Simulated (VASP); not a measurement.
# Which magnetic order does EuCd2As2 take?, part 3 of 4

Aim: compare collinear orders of EuCd2As2. The start is a computed cell from the Materials Project.

VASP 6.6.1, plane waves and PAW; the level of theory is named at each step.

Still holding for the runs below: The cell holds one magnetic atom, so no antiferromagnetic order fits into it.

So far. Step 2 (Magnetic order, 5 atoms, start order ferro): The largest moment at the end is 6.73 μB, and the moments of the cell sum to 6.99 μB. Step 3 (Magnetic order, 10 atoms, start order antiferro …): The largest moment at the end is 6.74 μB, and the moments of the cell sum to 0.00 μB.

### Step 4. Spin-orbit coupling

This step: PBE, DFT+U (Eu f 6 eV), spin-orbit coupling, spin-polarised from a ferromagnetic start; plane waves and PAW (Eu, Cd, As) (VASP 6.6.1).

System of this step: EuCd2As2. It takes space group P-3m1 (No. 164, trigonal). The conventional cell has a = 4.470 Å, b = 4.470 Å, c = 7.278 Å, α = 90.00°, β = 90.00°, γ = 120.00°. Nearest to Eu lie 6 As at 3.13 Å. Cd has 4 As at 2.73 to 2.84 Å nearest. Nearest to As lie 4 Cd at 2.73 to 2.84 Å and 3 Eu at 3.13 Å. Farther neighbours are not listed.

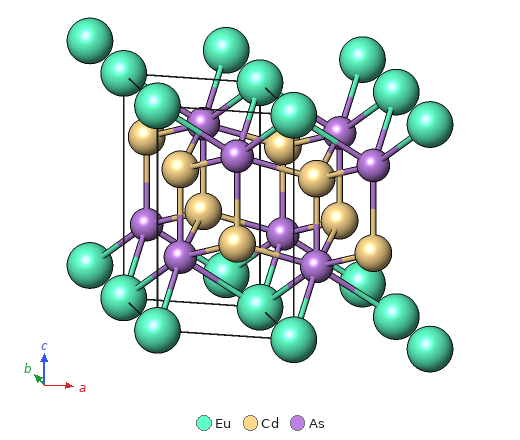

The cell of this step (europium green, cadmium orange, arsenic purple). Bonds to atoms that aren't drawn are left out. 2×2×1 cells are drawn. Some periodic images of atoms are drawn too.

SAXIS turns the moments; symmetry is off, so that every direction uses the same k-points.

INCAR

```
SYSTEM = EuCd2As2
PREC = Accurate
ENCUT = 420
EDIFF = 1E-07
NELM = 150
ISMEAR = -1
SIGMA = 0.15
LREAL = .FALSE.
ALGO = Normal
GGA = PE
LNONCOLLINEAR = .TRUE.
MAGMOM = 0 0 6.733 0 0 -0.005 0 0 -0.005 0 0 -0.023 0 0 -0.023
NBANDS = 62
GGA_COMPAT = .FALSE.
LASPH = .TRUE.
LSORBIT = .TRUE.
LORBMOM = .TRUE.
ISYM = -1
LDAU = .TRUE.
LDAUTYPE = 2
LDAUL = 3 -1 -1
LDAUU = 6 0 0
LDAUJ = 0 0 0
LDAUPRINT = 1
LMAXMIX = 6
AMIX = 0.2
BMIX = 1E-04
AMIX_MAG = 0.8
BMIX_MAG = 1E-04
LORBIT = 11
LWAVE = .FALSE.
LCHARG = .FALSE.
KPAR = 4
SAXIS = 0 0 1
ISIF = 0
```

POSCAR

```
EuCd2As2
1.0
    4.4703698436      0.0000000000      0.0000000000
   -2.2351849218      3.8714538489      0.0000000000
    0.0000000000      0.0000000000      7.2775669900
Eu Cd As
1 2 2
Direct
    0.0000000000      0.0000000000      0.0000000000
    0.6666666700      0.3333333300      0.3652425000
    0.3333333300      0.6666666700      0.6347575000
    0.6666666700      0.3333333300      0.7557379500
    0.3333333300      0.6666666700      0.2442620500
```

KPOINTS

```
Automatic mesh
0
Gamma
9 9 4
0 0 0
```

The projector-augmented-wave data sets are Eu, Cd and As (PBE family, release 64).

Launch:

```console
mpirun -np 4 vasp_ncl
```

What it wrote:

```text
[... set-up lines as in an earlier step ...]
 entering main loop
       N       E                     dE             d eps       ncg     rms          rms(c)
DAV:   1     0.485705555219E+03    0.48571E+03   -0.17904E+04 59008   0.461E+03
DAV:   2     0.947600031606E+02   -0.39095E+03   -0.36828E+03 65202   0.808E+02
DAV:   3    -0.772207581948E+01   -0.10248E+03   -0.97540E+02 60204   0.259E+02
DAV:   4    -0.186055906725E+02   -0.10884E+02   -0.10760E+02 68448   0.871E+01
DAV:   5    -0.202785335488E+02   -0.16729E+01   -0.16677E+01 77896   0.281E+01    0.592E+01
DAV:   6    -0.253017600121E+02   -0.50232E+01   -0.66850E+00 69826   0.272E+01    0.322E+01
DAV:   7    -0.253669217750E+02   -0.65162E-01   -0.28473E+00 79752   0.422E+01    0.230E+01
DAV:   8    -0.253415613365E+02    0.25360E-01   -0.53832E-01 76648   0.142E+01    0.155E+01
DAV:   9    -0.253495456062E+02   -0.79843E-02   -0.17306E-01 70550   0.490E+00    0.875E+00
DAV:  10    -0.253651242074E+02   -0.15579E-01   -0.71903E-02 69328   0.354E+00    0.489E+00
DAV:  11    -0.253608684322E+02    0.42558E-02   -0.20751E-02 72454   0.195E+00    0.358E+00
DAV:  12    -0.253597019486E+02    0.11665E-02   -0.80732E-03 69132   0.175E+00    0.332E+00
DAV:  13    -0.253585539727E+02    0.11480E-02   -0.69569E-03 68212   0.992E-01    0.231E+00
DAV:  14    -0.253586243783E+02   -0.70406E-04   -0.40700E-03 66758   0.416E-01    0.363E-01
DAV:  15    -0.253587133077E+02   -0.88929E-04   -0.14554E-03 61974   0.300E-01    0.113E-01
DAV:  16    -0.253587161217E+02   -0.28140E-05   -0.72441E-04 58208   0.199E-01    0.149E-01
DAV:  17    -0.253587229899E+02   -0.68682E-05   -0.48437E-04 61506   0.167E-01    0.170E-01
DAV:  18    -0.253587321732E+02   -0.91833E-05   -0.40122E-04 56322   0.133E-01    0.664E-02
DAV:  19    -0.253587275002E+02    0.46730E-05   -0.32100E-04 57148   0.131E-01    0.508E-02
DAV:  20    -0.253587378829E+02   -0.10383E-04   -0.30298E-04 50718   0.108E-01    0.428E-02
DAV:  21    -0.253587251234E+02    0.12759E-04   -0.17549E-04 57546   0.968E-02    0.513E-02
DAV:  22    -0.253587271993E+02   -0.20759E-05   -0.55536E-05 60372   0.519E-02    0.568E-02
DAV:  23    -0.253587314327E+02   -0.42334E-05   -0.31169E-05 65088   0.347E-02    0.717E-02
DAV:  24    -0.253587319370E+02   -0.50430E-06   -0.88263E-06 59536   0.218E-02    0.524E-02
DAV:  25    -0.253587303195E+02    0.16175E-05   -0.65211E-06 56472   0.181E-02    0.360E-02
DAV:  26    -0.253587309013E+02   -0.58187E-06   -0.39147E-06 53272   0.138E-02    0.308E-02
DAV:  27    -0.253587301277E+02    0.77362E-06   -0.90601E-06 48680   0.171E-02    0.281E-02
DAV:  28    -0.253587301806E+02   -0.52908E-07   -0.22145E-06 52992   0.116E-02    0.244E-02
DAV:  29    -0.253587301440E+02    0.36591E-07   -0.19256E-06 49698   0.103E-02    0.201E-02
DAV:  30    -0.253587300547E+02    0.89304E-07   -0.12553E-06 50178   0.811E-03    0.185E-02
DAV:  31    -0.253587301129E+02   -0.58209E-07   -0.10245E-06 46172   0.731E-03    0.156E-02
DAV:  32    -0.253587300369E+02    0.76076E-07   -0.14395E-06 47488   0.873E-03    0.110E-02
DAV:  33    -0.253587300435E+02   -0.66157E-08   -0.10076E-06 45526   0.750E-03    0.707E-03
DAV:  34    -0.253587299943E+02    0.49181E-07   -0.87614E-07 45436   0.706E-03
   1 F= -.25358730E+02 E0= -.25349991E+02  d E =-.174775E-01  mag=     0.0032     0.0005     6.9544
```

Elapsed: 37 min, on 4 MPI ranks of Intel Xeon Platinum 8559C (Emerald Rapids), shared host; peak memory 9.6 GiB.

From OUTCAR (step 4):

```text
 Found    324 irreducible k-points:

   k-points           NKPTS =    324   k-points in BZ     NKDIM =    324   number of bands    NBANDS=     62

   NELECT =      51.0000    total number of electrons

atom =   1  type =  1  l = 3

 onsite density matrix

spin component  1

  0.9721 -0.0000 -0.0000 -0.0017 -0.0000 -0.0000  0.0000      0.0000 -0.0000  0.0000  0.0000  0.0000  0.0000  0.0022
 -0.0000  0.9717 -0.0000  0.0000  0.0022 -0.0000  0.0000      0.0000  0.0000 -0.0001  0.0000  0.0000  0.0017  0.0000
 -0.0000 -0.0000  0.9719 -0.0000 -0.0000  0.0022 -0.0000     -0.0000  0.0001 -0.0000  0.0000  0.0008  0.0000  0.0000
 -0.0017  0.0000 -0.0000  0.9733 -0.0000  0.0000 -0.0000     -0.0000 -0.0000 -0.0000 -0.0000  0.0000 -0.0000  0.0003
 -0.0000  0.0022 -0.0000 -0.0000  0.9719 -0.0000 -0.0000     -0.0000 -0.0000 -0.0008 -0.0000  0.0000 -0.0001  0.0000
 -0.0000 -0.0000  0.0022  0.0000 -0.0000  0.9717 -0.0000     -0.0000 -0.0017 -0.0000  0.0000  0.0001 -0.0000  0.0000
  0.0000  0.0000 -0.0000 -0.0000 -0.0000 -0.0000  0.9764     -0.0022 -0.0000 -0.0000 -0.0003 -0.0000 -0.0000 -0.0000

spin component  2

  0.0002  0.0241 -0.0000 -0.0000  0.0000 -0.0000 -0.0000     -0.0000 -0.0000 -0.0000  0.0000  0.0000 -0.0241 -0.0000
 -0.0197  0.0002  0.0297 -0.0000  0.0000  0.0001 -0.0000     -0.0000 -0.0001 -0.0000  0.0000 -0.0297 -0.0000 -0.0197
 -0.0000 -0.0263  0.0002 -0.0000 -0.0001  0.0000  0.0000      0.0000  0.0000 -0.0002 -0.0443 -0.0000 -0.0263 -0.0000
 -0.0000 -0.0001  0.0000  0.0002 -0.0424 -0.0000  0.0000      0.0000  0.0000  0.0424 -0.0000 -0.0000  0.0001 -0.0000
 -0.0000  0.0000 -0.0001  0.0443  0.0002 -0.0263 -0.0000      0.0000  0.0263  0.0000 -0.0000  0.0001 -0.0000  0.0000
 -0.0000  0.0001  0.0000 -0.0000  0.0297  0.0002 -0.0197      0.0197  0.0000  0.0297  0.0000 -0.0000  0.0001 -0.0000
  0.0000  0.0000  0.0001 -0.0000 -0.0000  0.0240  0.0002      0.0000  0.0240 -0.0000 -0.0000  0.0001 -0.0000 -0.0000

spin component  3

  0.0002 -0.0197 -0.0000 -0.0000 -0.0000 -0.0000  0.0000      0.0000  0.0000 -0.0000 -0.0000 -0.0000 -0.0197 -0.0000
  0.0241  0.0002 -0.0263 -0.0001  0.0000  0.0001  0.0000      0.0000  0.0001 -0.0000 -0.0000 -0.0263 -0.0000 -0.0240
 -0.0000  0.0297  0.0002  0.0000 -0.0001  0.0000  0.0001      0.0000  0.0000  0.0002 -0.0424 -0.0000 -0.0297  0.0000
 -0.0000 -0.0000 -0.0000  0.0002  0.0443 -0.0000 -0.0000     -0.0000 -0.0000  0.0443  0.0000  0.0000 -0.0000  0.0000
  0.0000  0.0000 -0.0001 -0.0424  0.0002  0.0297 -0.0000     -0.0000  0.0297  0.0000  0.0000 -0.0001  0.0000 -0.0001
 -0.0000  0.0001  0.0000 -0.0000 -0.0263  0.0002  0.0240      0.0241  0.0000  0.0263 -0.0001  0.0000 -0.0001  0.0000
 -0.0000 -0.0000  0.0000  0.0000 -0.0000 -0.0197  0.0002      0.0000  0.0197  0.0000  0.0000 -0.0000  0.0000  0.0000

spin component  4

  0.0024  0.0000 -0.0000  0.0009 -0.0000  0.0000  0.0000      0.0000  0.0000 -0.0000 -0.0000  0.0000 -0.0000 -0.0012
  0.0000  0.0045  0.0000 -0.0000 -0.0003  0.0000 -0.0000     -0.0000 -0.0000  0.0000  0.0000 -0.0000 -0.0010 -0.0000
 -0.0000  0.0000  0.0043  0.0000 -0.0000 -0.0003  0.0000      0.0000 -0.0000 -0.0000 -0.0000 -0.0006 -0.0000 -0.0000
  0.0009 -0.0000  0.0000  0.0046  0.0000  0.0000  0.0000      0.0000 -0.0000  0.0000  0.0000 -0.0000 -0.0000  0.0000
 -0.0000 -0.0003 -0.0000  0.0000  0.0043  0.0000 -0.0000     -0.0000  0.0000  0.0006  0.0000  0.0000  0.0000  0.0000
  0.0000  0.0000 -0.0003  0.0000  0.0000  0.0045  0.0000      0.0000  0.0010  0.0000  0.0000 -0.0000 -0.0000 -0.0000
  0.0000 -0.0000  0.0000  0.0000 -0.0000  0.0000  0.0018      0.0012  0.0000  0.0000 -0.0000 -0.0000  0.0000 -0.0000

 occupancies and eigenvectors

  o =  0.0001  v =  0.0002  0.0160  0.0049 -0.0002  0.0326  0.0024 -0.0000 -0.6446  0.0000 -0.0000  0.7480 -0.0000 -0.0000  0.0002      0.0000  0.0024 -0.0326 -0.0000  0.0049 -0.0160 -0.0000 -0.0975  0.0000 -0.0000  0.1132  0.0000  0.0000 -0.0010
  o =  0.0006  v =  0.0000  0.0244  0.0000  0.0000  0.0002  0.0037  0.0000  0.0046 -0.0001  0.0001  0.0043 -0.0003  0.0000 -0.1501      0.0000  0.0037 -0.0002  0.0000  0.0000 -0.0244 -0.0002  0.0007 -0.0000  0.0002  0.0006 -0.0000  0.0000  0.9880
  o =  0.0008  v =  0.0000  0.0123  0.0086 -0.0003 -0.0029 -0.0352 -0.0000  0.0000 -0.1424  0.2272 -0.0000 -0.6474  0.0500  0.0000      0.0000  0.0352 -0.0032  0.0000 -0.0088  0.0123  0.0000 -0.0000  0.0500  0.6547 -0.0000  0.2272  0.1440 -0.0004
  o =  0.0008  v = -0.0061  0.0001  0.0001  0.0627  0.0001 -0.0002  0.0000  0.0000 -0.1526  0.0012 -0.0000 -0.6926  0.0003 -0.0001      0.0000  0.0002  0.0001  0.0000 -0.0001  0.0001 -0.0061  0.0000  0.0003 -0.6857 -0.0000  0.0012 -0.1511 -0.0001
  o =  0.0019  v =  0.0280 -0.0002 -0.0000  0.0139  0.0000 -0.0000  0.0000  0.0002  0.6904 -0.0001  0.0002 -0.1517  0.0007 -0.0000      0.0000  0.0000 -0.0000 -0.0000 -0.0000 -0.0001  0.0279 -0.0006  0.0006 -0.1516 -0.0005 -0.0001  0.6897  0.0000
  o =  0.0020  v = -0.0000 -0.0073 -0.0209 -0.0000 -0.0368 -0.0042 -0.0000 -0.0001  0.3398 -0.1319 -0.0001 -0.0748  0.5993  0.0000      0.0000  0.0039 -0.0368 -0.0000  0.0209 -0.0071 -0.0000  0.0004  0.5993  0.0751  0.0003 -0.1319 -0.3412  0.0000
[...]
o =  0.9790  v = -0.4964  0.0002  0.0000  0.3829  0.0000  0.0000 -0.0000 -0.0001  0.0257 -0.0000  0.0001  0.0174  0.0000  0.0000      0.0000 -0.0000  0.0002 -0.0000 -0.0000  0.0002 -0.7779 -0.0000  0.0000  0.0174  0.0000 -0.0000  0.0257 -0.0002

 E-fermi :   3.3294

 k-point     1 :       0.0000    0.0000    0.0000
  band No.  band energies     occupation
    ...
     49       3.1255      0.79571
     50       3.1893      0.71794
     51       3.2021      0.70032
     52       3.2515      0.62709
     53       3.2896      0.56604
     54       3.6422      0.11053
     55       3.6775      0.08946
     56       5.0406      0.00001
     57       5.2428      0.00000
     58       5.4086      0.00000
    ...

 k-point     2 :       0.1111   -0.0000    0.0000
  band No.  band energies     occupation
    ...
     47       2.2976      0.99897
     48       2.6717      0.98769
     49       2.7287      0.98210
     50       2.9821      0.91014
     51       3.0757      0.84446
     52       3.8558      0.02906
     53       3.9119      0.02017
     54       4.1465      0.00429
     55       4.2040      0.00293
     56       5.1828      0.00000
    ...

 k-point     3 :       0.2222   -0.0000    0.0000
  band No.  band energies     occupation
    ...
     47       2.1345      0.99965
     48       2.2012      0.99946
     49       2.2372      0.99931
     50       2.4933      0.99622
     51       2.5385      0.99490
     52       4.3024      0.00152
     53       4.4296      0.00065
     54       4.5657      0.00026
     55       4.7866      0.00006
     56       5.7690      0.00000
    ...

 k-point     4 :       0.3333    0.0000    0.0000
  band No.  band energies     occupation
    ...
     47       1.8790      0.99994
     48       1.9617      0.99989
     49       2.0615      0.99979
     50       2.1914      0.99949
     51       2.2991      0.99896
     52       4.0387      0.00876
     53       4.2536      0.00211
     54       5.0158      0.00001
     55       5.1924      0.00000
     56       6.2809      0.00000
    ...

 POSITION                                       TOTAL-FORCE (eV/Angst)
 -----------------------------------------------------------------------------------
      0.00000      0.00000      0.00000        -0.000001      0.000008     -0.000003
      2.23518      1.29048      2.65808        -0.000000     -0.000001      0.004590
     -0.00000      2.58097      4.61949         0.000001     -0.000003     -0.004587
      2.23518      1.29048      5.49993        -0.000000     -0.000002      0.049921
     -0.00000      2.58097      1.77763         0.000001     -0.000002     -0.049920
 -----------------------------------------------------------------------------------
    total drift:                                0.000000      0.000010     -0.000005

  FREE ENERGIE OF THE ION-ELECTRON SYSTEM (eV)
  ---------------------------------------------------
  free  energy   TOTEN  =       -25.3587299943 eV

  energy  without entropy=      -25.3412524970  energy(sigma->0) =      -25.34999125

 orbital moment (x)

 # of ion     p       d       f       tot
 ------------------------------------------------
  1        -0.000  -0.000  -0.000  -0.000
  2         0.000  -0.000   0.000  -0.000
  3         0.000  -0.000   0.000  -0.000
  4        -0.000  -0.000   0.000  -0.000
  5        -0.000  -0.000   0.000  -0.000
 ------------------------------------------------
           -0.000  -0.000  -0.000  -0.000

 orbital moment (y)

 # of ion     p       d       f       tot
 ------------------------------------------------
  1        -0.000  -0.000  -0.000  -0.000
  2        -0.000  -0.000   0.000  -0.000
  3         0.000   0.000   0.000   0.000
  4         0.000  -0.000   0.000   0.000
  5        -0.000  -0.000   0.000  -0.000
 ------------------------------------------------
           -0.000  -0.000  -0.000  -0.000

 orbital moment (z)

 # of ion     p       d       f       tot
 ------------------------------------------------
  1        -0.012  -0.003  -0.009  -0.025
  2         0.000  -0.000   0.000   0.000
  3         0.000  -0.000   0.000   0.000
  4         0.000  -0.000   0.000   0.000
  5         0.000  -0.000   0.000   0.000
 ------------------------------------------------
           -0.012  -0.003  -0.009  -0.024

 Spin-Orbit-Coupling matrix elements
 Ion:    1  E_soc:     -1.1044281
 Ion:    2  E_soc:     -0.0593913
 Ion:    3  E_soc:     -0.0593913
 Ion:    4  E_soc:     -0.0264396
 Ion:    5  E_soc:     -0.0264396

 total charge
# of ion       s       p       d       f       tot
--------------------------------------------------
    1        2.031   5.801   0.267   6.827  14.926
    2        0.468   0.324   9.520   0.000  10.313
    3        0.468   0.324   9.520   0.000  10.313
    4        1.219   1.557   0.017   0.000   2.793
    5        1.219   1.557   0.017   0.000   2.793
--------------------------------------------------
tot          5.407   9.562  19.342   6.827  41.139

 magnetization (x)
# of ion       s       p       d       f       tot
--------------------------------------------------
    1       -0.000  -0.000   0.000   0.003   0.003
    2        0.000   0.000  -0.000   0.000   0.000
    3       -0.000  -0.000  -0.000   0.000  -0.000
    4       -0.000  -0.000   0.000   0.000  -0.000
    5       -0.000  -0.000   0.000   0.000  -0.000
--------------------------------------------------
tot         -0.000  -0.000   0.000   0.003   0.003

 magnetization (y)
# of ion       s       p       d       f       tot
--------------------------------------------------
    1       -0.000  -0.000   0.000   0.000   0.000
    2        0.000  -0.000  -0.000   0.000   0.000
    3       -0.000  -0.000  -0.000   0.000  -0.000
    4       -0.000  -0.000   0.000   0.000  -0.000
    5       -0.000  -0.000   0.000   0.000  -0.000
--------------------------------------------------
tot         -0.000  -0.000   0.000   0.000   0.000

 magnetization (z)
# of ion       s       p       d       f       tot
--------------------------------------------------
    1       -0.014  -0.110   0.050   6.775   6.702
    2       -0.002  -0.003  -0.001   0.000  -0.005
    3       -0.002  -0.003  -0.001   0.000  -0.005
    4       -0.003  -0.021   0.001   0.000  -0.023
    5       -0.003  -0.021   0.001   0.000  -0.023
--------------------------------------------------
tot         -0.024  -0.159   0.051   6.775   6.644

[... 4 parts as in an earlier step ...]

[... 4 further parts left out ...]
```

DFT+U on an f shell has many metastable occupations, and no search among them was made.

Numbers from this step:

```yaml
electronic_cycles: 34
electrons: 51
free_energy_toten: -25.36 eV
energy_at_zero_smearing: -25.35 eV
fermi_energy: 3.329 eV
moment_of_the_cell_from_the_last_line_of_the_log: 0.0032, 5.00e-4, 6.954 μB
metallic: yes
```

(Continued in part 4 of 4.)

[Lines on the potential files, build, host, timing and source positions are cut from VASP's logs without a mark.]

[Logs are printed without paths, hosts, clocks, repeated set-up lines and the standing remarks that a program may print on its own settings, such as how far it seeks lower states.]

[Hosts, paths, dates, database ids (printed as entryN), source tags and the programs' standing remarks are cut or masked in the printed files.]

[Runs that stopped without an error message from VASP are left out.]

[In band tables of VASP the shares of atoms and orbitals are scaled to a sum of 1 inside the atoms' spheres.]
